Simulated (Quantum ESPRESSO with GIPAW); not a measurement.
# Reading a static ¹⁹F powder pattern: BeF₂

BeF₂, cubic, space group I4̄3m (No. 217). GIPAW with PBEsol, as programmed for Quantum ESPRESSO, gave the shielding tensors, after the atoms had been relaxed in the given cell. Shifts (zero: CFCl₃) follow from the shieldings by a line fitted to 14 measured values of other solids, which scatter about it by 7.1 ppm. The plot shows what the F site would give in a powder that doesn't spin, from the shielding tensor alone; couplings to other nuclei are left out, and 0.83 ppm of broadening is added. The tensor is scaled by the slope of the line, as the shift is.

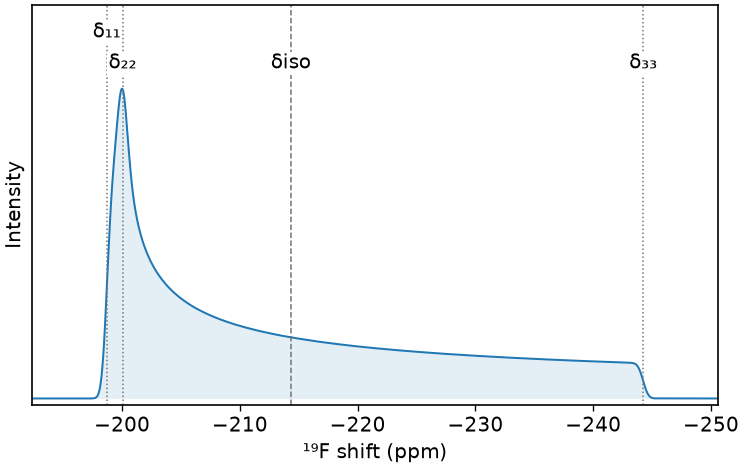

Each F atom has two Be at 1.55 Å. The pattern begins at δ₁₁ = −198.7 ppm, peaks at δ₂₂ = −200.0 ppm and ends at δ₃₃ = −244.2 ppm: the shifts with the field along each of the tensor's own axes. The span is 45.5 ppm. Fast spinning at the magic angle would gather all this into one line at the mean, −214.3 ppm.

Values given without a source come from calculations.

Measured cost of this study's runs, whether or not they are used above (PBEsol, BeF2, 18 atoms, k-mesh 3×3×3, cutoff 55 Ry), all on 4 MPI ranks of Arm Neoverse N1, shared host:

| program | run | wall time |
| --- | --- | --- |
| Quantum ESPRESSO | SCF | 89 s |
| Quantum ESPRESSO's gipaw.x | NMR shieldings | 15 min |

Each time is that of one step. Some steps read the files of earlier runs, which need not all be listed here.

[This study's Quantum ESPRESSO runs used a patched development version (8.0dev).]
